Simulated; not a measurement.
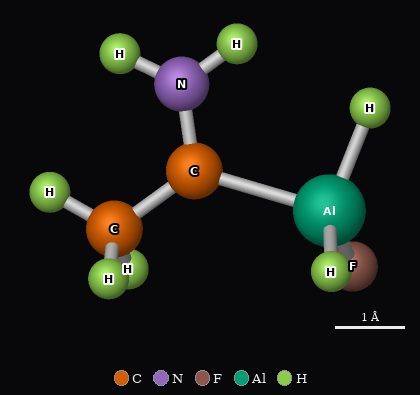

Figure 1. The input geometry (ball-and-stick view, seen at a tilt). Sticks mark near contacts.

# C₂H₇AlFN: single-point calculation

C₂H₇AlFN, computed with RKS B3LYP-D4/def2-TZVPP.

The geometry comes from this level: PBE0-D4/def2-TZVP. Figures and captions count atoms from 1; the log counts them from 0 in places.

### The input
```yaml
crystal:
  periodic: [false, false, false]
  atoms:
    - {symbol: C, position_ang: [-1.250649, 0.464293, 0.851557]}
    - {symbol: C, position_ang: [0.045328, 0.084632, 0.260544]}
    - {symbol: N, position_ang: [1.108857, 0.276771, 0.965525]}
    - {symbol: F, position_ang: [-0.245036, 0.397202, -2.661794]}
    - {symbol: Al, position_ang: [0.412806, -0.743770, -1.616327]}
    - {symbol: H, position_ang: [-1.193336, 0.892257, 1.858389]}
    - {symbol: H, position_ang: [-1.900587, -0.415748, 0.859329]}
    - {symbol: H, position_ang: [-1.735561, 1.174009, 0.173856]}
    - {symbol: H, position_ang: [2.005686, 0.034851, 0.550799]}
    - {symbol: H, position_ang: [1.102624, 0.662191, 1.905484]}
    - {symbol: H, position_ang: [-0.304190, -2.174487, -1.622476]}
    - {symbol: H, position_ang: [2.030956, -0.707300, -1.490783]}
basis:
  gaussian: {orbitals: def2-TZVPP}
hamiltonian: {xc: {name: B3LYP}, dispersion: d4}
output: {forces: true, orbitals: {seedname: orbitals}}
```

Launched with:
```bash
dft run in.yaml --threads 4 --pin off --events-out ev --progress --plain --max-ram 10444MiB
```

### Log
```
Functional definition: B3LYP
  name "B3LYP"
  cite "Stephens, Devlin, Chabalowski & Frisch, J. Phys. Chem. 98, 11623 (1994) doi:10.1021/j100096a001"
  cite "Becke, Phys. Rev. A 38, 3098 (1988) doi:10.1103/PhysRevA.38.3098"
  cite "Lee, Yang & Parr, Phys. Rev. B 37, 785 (1988) doi:10.1103/PhysRevB.37.785"
  cite "Vosko, Wilk & Nusair, Can. J. Phys. 58, 1200 (1980) doi:10.1139/p80-159"
  parameter a0 = 0.2
  parameter ax = 0.72
  parameter ac = 0.81
  exchange = (1 - a0 - ax)*slater_x + ax*b88_x + a0*exact_x
  correlation = (1 - ac)*vwn_rpa_c + ac*lyp_c
1377 factors; their error is unknown
mean field evaluation 1: about -12987.8418 eV, gradient 7.0e1 eV
mean field evaluation 2: about -12980.2809 eV, gradient 9.8e1 eV
mean field evaluation 4: about -12997.1465 eV, gradient 4.0e0 eV
mean field evaluation 8: about -12997.1785 eV, gradient 6.0e-2 eV
mean field evaluation 16: about -12997.1875 eV, gradient 1.0e-4 eV
mean field -12997.18748699 eV, -477.6378303368 hartree, gradient 2.2e-5 eV, S^2 0.000000; 0 other end points of the search recorded, 0 dependent functions left out
the calculation of the forces begins
reference -12997.18778811 eV, -477.6378414028 hartree; 24, 24 occupied and 240, 240 virtual orbitals, 1377 factors
Total energy: -12997.53811900 eV, -477.6507158256 hartree
Atom 0 at    -1.250649     0.464293     0.851557 Å, force    -0.191861     0.029677     0.018440 eV/Å
Atom 1 at     0.045328     0.084632     0.260544 Å, force    -0.039705    -0.049148    -0.120146 eV/Å
Atom 2 at     1.108857     0.276771     0.965525 Å, force     0.178142     0.021049     0.088764 eV/Å
Atom 3 at    -0.245036     0.397202    -2.661794 Å, force    -0.047143     0.080707    -0.072982 eV/Å
Atom 4 at     0.412806    -0.743770    -1.616327 Å, force     0.092876    -0.186917     0.037197 eV/Å
Atom 5 at    -1.193336     0.892257     1.858389 Å, force    -0.009051    -0.016845    -0.039070 eV/Å
Atom 6 at    -1.900587    -0.415748     0.859329 Å, force     0.016966     0.047350     0.016570 eV/Å
Atom 7 at    -1.735561     1.174009     0.173856 Å, force     0.010133    -0.022667     0.047487 eV/Å
Atom 8 at     2.005686     0.034851     0.550799 Å, force     0.013406     0.014500     0.037587 eV/Å
Atom 9 at     1.102624     0.662191     1.905484 Å, force     0.020758     0.003752     0.011418 eV/Å
Atom 10 at    -0.304190    -2.174487    -1.622476 Å, force     0.045483     0.087552    -0.003403 eV/Å
Atom 11 at     2.030956    -0.707300    -1.490783 Å, force    -0.090005    -0.009009    -0.021862 eV/Å
Dipole moment:     0.055290     0.426022     1.508812 e Å
```

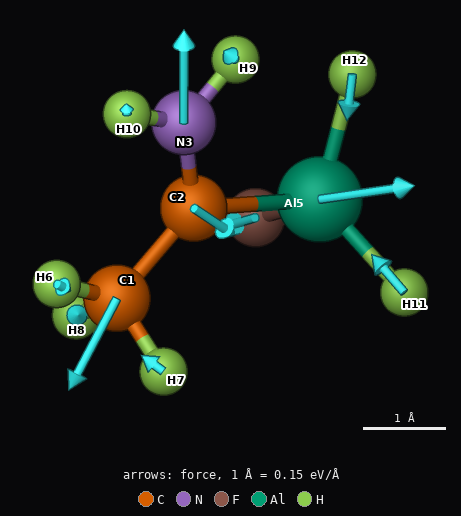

Figure 2. Forces on the atoms as teal arrows (ball-and-stick view, seen at a tilt; atoms are numbered from 1 in the order of the input). The largest act on Al5 (0.21 eV/Å); N3 (0.20 eV/Å); C1 (0.20 eV/Å); C2 (0.14 eV/Å), among others. The geometry is not a stationary point of this energy.

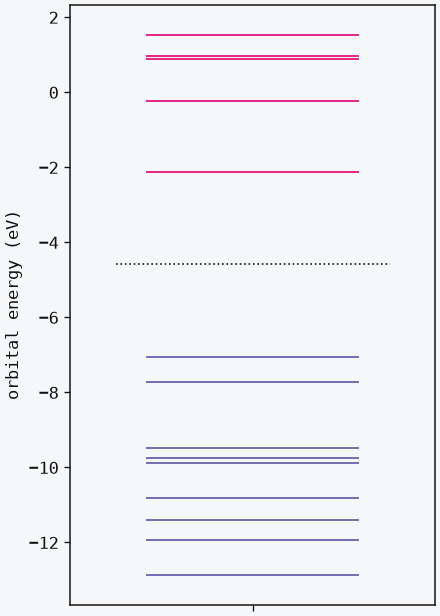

Figure 3. Orbital energies near the frontier; the dotted line parts filled from empty levels, and levels within 0.02 eV of each other stand side by side. Highest filled −7.05 eV, lowest empty −2.11 eV, 4.94 eV apart.

### Key numbers

```json
{"quantity": "outcome", "value": "converged"}
{"quantity": "total energy", "value": "−12997.5381 eV"}
{"quantity": "mean-field energy", "value": "−12997.1878 eV"}
{"quantity": "dispersion energy", "value": "−0.3503 eV"}
{"quantity": "SCF solution under orbital rotations", "value": "stable"}
{"quantity": "HOMO", "value": "−7.05 eV"}
{"quantity": "LUMO", "value": "−2.11 eV"}
{"quantity": "largest force (length of the vector)", "value": "0.212 eV/Å"}
{"quantity": "dipole moment", "value": "7.54 D"}
{"quantity": "hardware", "value": "4 threads of Arm Neoverse V1, 23 GiB of memory available, shared host"}
{"quantity": "wall time", "value": "4.7 s (CPU time 18 s)"}
{"quantity": "peak memory", "value": "0.73 GiB"}
```
